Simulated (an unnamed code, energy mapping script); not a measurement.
# Spin model of NiI2 from collinear orders, part 2 of 2

How strongly do the moments of NiI2 couple under PBE+U (6 eV)? The plan is to run several orders and fit a Heisenberg model.

PBE with U = 6 eV on Ni d, ortho-atomic projectors; plane waves, U on orthogonalised atomic orbitals unless named otherwise, collinear spin, no spin–orbit coupling.

So far. Step 4 (Parallel start in cell A (6 atoms)): The run ends ferromagnetic.

The database entry behind the starting cell differs from later determinations by our own check (an axis about 0.9 % short against later determinations), so it need not match the best structure at ambient conditions.

**5. Run 2 (compensated +−; cell A, 6 atoms)**

This order reverses 4 of the 6 neighbours at 3.89 Å, counted for an average magnetic atom.

input.yaml reads:

```yaml
crystal:
  lattice:
    - [-1.946, 3.370570872, 0.0]
    - [-5.838, -3.370570872, 0.0]
    - [1.946, 1.123523624, 6.544666667]
  atoms:
    - { symbol: Ni, position: [0.5, 0.5, 0.0], spin: 2.0 }
    - { symbol: Ni, position: [0.0, 0.0, 0.0], spin: -2.0 }
    - { symbol: I, position: [0.5, 0.75, 0.75] }
    - { symbol: I, position: [0.0, 0.25, 0.75] }
    - { symbol: I, position: [0.5, 0.25, 0.25] }
    - { symbol: I, position: [0.0, 0.75, 0.25] }
magnetization:
  spin_polarized: true
kpoints:
  mp_grid: { grid: [5, 3, 3] }
hamiltonian:
  xc: pbe
  hubbard:
    sites:
      - { species: Ni, l: d, u_eff: 6.0 }
      - { site: 0, l: d, u_eff: 6.0, starting_ns: [{ spin: up, occupation_matrix: ni1_major }, { spin: down, occupation_matrix: ni1_minor }] }
      - { site: 1, l: d, u_eff: 6.0, starting_ns: [{ spin: up, occupation_matrix: ni1_minor }, { spin: down, occupation_matrix: ni1_major }] }
    projectors: ortho-atomic
    occupation_matrices:
      ni1_major:
        matrix:
          - [0.997, 0.0, 0.0, 0.0, 0.0]
          - [0.0, 0.998, 0.0, 0.0, 0.0]
          - [0.0, 0.0, 0.998, 0.0, 0.0]
          - [0.0, 0.0, 0.0, 0.997, 0.0]
          - [0.0, 0.0, 0.0, 0.0, 0.997]
      ni1_minor:
        matrix:
          - [0.995, 0.0, 0.0, 0.0, 0.0]
          - [0.0, 0.493, 0.0, 0.0, 0.34]
          - [0.0, 0.0, 0.493, 0.34, 0.0]
          - [0.0, 0.0, 0.34, 0.764, 0.0]
          - [0.0, 0.34, 0.0, 0.0, 0.764]
scf:
  occupations: { method: fermi_dirac, width: 0.05 }
output:
  eigenvalues: true
  write_density: true
  write_potential: true
  elf: true
  volumetric_format: npy
```

The run is started by

```sh
> dft run input.yaml --threads 4 --pin off --max-ram 8192MiB --backend cpu --events-out ev --progress --plain --runs-dir out
```

Numbers of over 12 decimals in the logs are rounded to 6 here.

Log:

```text
[...]
Crystal: 6 atoms, lattice volume = 171.709 Å³
Basis set: ecut = 420 eV, 3375 PW (Γ)
Bands: 65, of which v1, the nominal top of the filled ones, is band 52 counted from 1 (51 counted from 0)
Symmetry: 4 space group operations
[...]
k-points: 15 of 45
[...]
Starting moments: Σ|m| = 4 μB on 2 of 6 sites
Starting magnetic order: antiferromagnet; a translation exchanges its spin sublattices: spin-degenerate at every k-point
[...]
the translation (0.5, 0.5, 0) carries every atom to within crystal.symmetry.tolerance of an atom of its element with the starting moment reversed, but both spin channels are solved: the dense FFT box has an odd point count along it
SCF iter   1: F=—  HF=-41738.965388 eV  |F-HF|=—  |Δ(HF+E_count)|=         —  Δρ=1.42e-1 (↑1.42e-1 ↓1.42e-1)  dr2=9.37e1  dr2_m=1.26e1  M=0.000 μB ∫|m|=0.610 μB  β_m=0.30  ethr=3.10e-3  ⟨swp⟩=7.2  Hψ=7807  notcnv=0  defer=42
[...]
SCF iter  16: F=-41728.543947 eV  HF=-41728.543947 eV  |F-HF|=2.49e-8  |Δ(HF+E_count)|=   4.27e-7  Δρ=4.03e-6 (↑4.03e-6 ↓3.18e-6)  dr2=2.85e-8  dr2_m=8.89e-9  M=-0.000 μB ∫|m|=3.710 μB  ethr=9.62e-11  ⟨swp⟩=12.3  Hψ=9798  notcnv=0
SCF 1 converged in 16 iterations: F = -41728.543947 eV  dr2 = 2.85e-8
[...]
SCF converged after 16 iterations
Magnetization: -0.0000 μB (52.0000 up, 52.0000 down)
Absolute magnetization: 3.7049 μB (∫|ρ↑−ρ↓|, with the PAW one-centre terms)
[...]
Per-site moments (μB) at R_I (Å): [(1.531843, 1.146591), (-1.531855, 1.146591), (-0.051827, 1.146591), (0.051831, 1.146591), (-0.051827, 1.146591), (0.051831, 1.146591)]
Free energy (F): -41728.543947 eV
[...]
Internal energy: -41728.543945 eV  (E = F + TS)
E sigma→0 (E₀):  -41728.543946 eV
Entropy (-TS):   -0.000002 eV (-0.000 meV/atom)
Fermi energy:    8.676116 eV
[...]
--- Specified on-site occupations, and those of the state reported ---
  electrons in the specified blocks: 16.9920 specified, 16.9856 found
[...]
--- Band table (eV; the first three rows and the last of 30) ---
  k-point 0 ↑: bands = [... 48 lower, 8.0154, 8.0173, 8.0236, 8.0325, 9.8040, 9.8796, 10.5732, 11.9817, ... 9 higher]
  k-point 1 ↑: bands = [... 48 lower, 7.7501, 7.8319, 7.9049, 7.9926, 9.7643, 9.7776, 11.3611, 13.0844, ... 9 higher]
  k-point 2 ↑: bands = [... 48 lower, 7.3539, 7.5687, 7.9358, 8.0838, 9.7297, 9.7491, 11.4936, 12.7450, ... 9 higher]
  k-point 14 ↓: bands = [... 48 lower, 6.6314, 6.8037, 7.6378, 7.8391, 9.6814, 9.8217, 11.0642, 11.2704, ... 9 higher]
Occupation matrices written to <dir>
```

Elapsed: 9.7 s, on 4 threads of Arm Neoverse V2, shared host; peak memory 0.79 GiB; 38 s of CPU time.

Spin moment in the sphere by atom:

```tsv
atom	spin moment in the sphere (μB)
Ni1	1.53
Ni2	-1.53
I3	-0.05
I4	0.05
I5	-0.05
I6	0.05
```

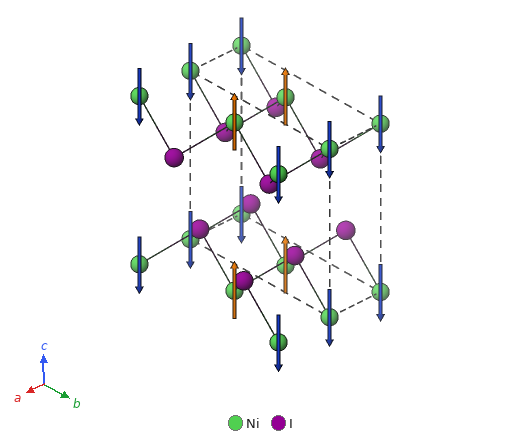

Spin moment in the sphere as arrows, the longest 1.53 μB. Up and down stand for the sign. Arrows give size and sign along the axis of quantisation, drawn up and down the page. The two directions have two colours. 2×1×1 cells are drawn. Some periodic images of atoms are drawn too.

The run ends antiferromagnetic, 7.21 meV a magnetic atom above the parallel order of its cell.

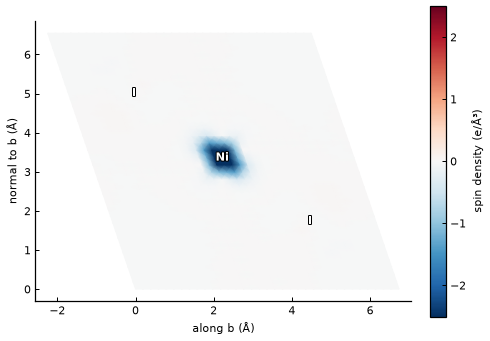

Spin density in the bc plane at fractional x = 0.000, with atoms of Ni and I within 0.2 Å of it. The map starts off the cell's origin, so that atoms lie inside it.

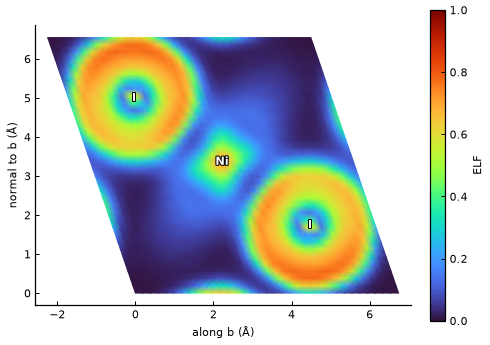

ELF in the bc plane at fractional x = 0.000, with atoms of Ni and I within 0.2 Å of it. It is the smooth field of the valence electrons, not physical close to the nuclei. The map starts off the cell's origin, so that atoms lie inside it.

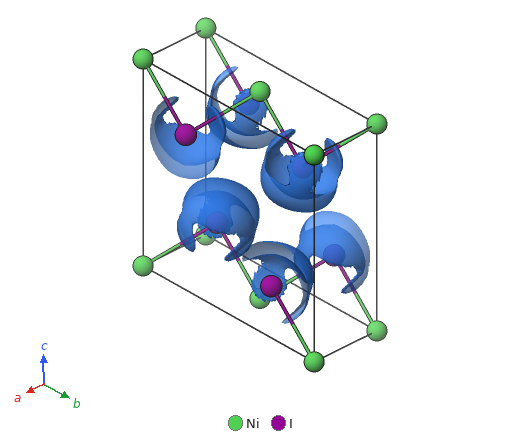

Surface of ELF = 0.71.

**6. Mapping onto a Heisenberg model**

Each energy difference is a sum of couplings weighted by the pairs that the order reverses. A few near shells are fitted to the differences by least squares. Energies are those extrapolated to zero occupation width, not the free energies F.

The orders side by side; each is measured from the parallel order in the same cell and on the same mesh:

```tsv
order	atoms	energy (meV a magnetic atom)	moments (μB)	moments kept as typed	opposed neighbours at 3.89 Å
parallel	6	0.00	1.53	yes	0
compensated +−	6	7.21	1.53	yes	4
```

Fitted to E = −Σ J e·e over ordered pairs of unit vectors (J > 0 favours parallel moments):

```tsv
pair	distance (Å)	neighbours	J (meV)
Ni–Ni	3.89	6	0.901
```

These orders cannot tell some unfitted shells from fitted ones: the value at 3.89 Å holds J(3.89) + J(6.74); other unfitted shells add to the values wholly or in part. No temperature is drawn.

Limits of this fit: one energy difference fixes this value, which holds the part of every shell that the order reverses.

**7. Summary of results**

```json
{
  "lowest order tried": "parallel",
  "largest fitted value (a combination of shells), Ni–Ni at 3.89 Å": "0.901 meV"
}
```

In words: Of the orders tried, NiI2 prefers parallel moments under PBE+U (6 eV). How the layers stack magnetically is not fixed by these couplings. Orders that were not tried, spirals among them, may lie lower. The largest fitted value is 0.90 meV, at 3.89 Å. It is a combination of shells that these orders cannot split, so neither its size nor its sign can be laid on that pair alone. The orders also reverse pairs at 6.74 and 6.92 Å, which are not fitted, so the fitted values hold their part too. No fitted order reverses the pairs at 7.78 and 7.94 Å, so their coupling is unknown and is set to zero in the model. 1 energy difference fixes 1 coupling with none to spare, so the fit tests nothing. In the fitted orders moments change by up to 0.28 % against the parallel run of the same cell, so their size stays put. With a near shell that the orders cannot separate, no temperature is given.

[Logs and program files are shortened in this print: banners, set-up blocks, solver, clock and traceback lines can be left out without a mark of their own.]

[Logs are printed without paths, hosts, clocks, repeated set-up lines and the standing remarks that a program may print on its own settings, such as how far it seeks lower states.]

[Hosts, paths, dates, database ids (printed as entryN), source tags and the programs' standing remarks are cut or masked in the printed files.]

[Where a cell is said to come from a database of computed structures, the database is the Materials Project.]
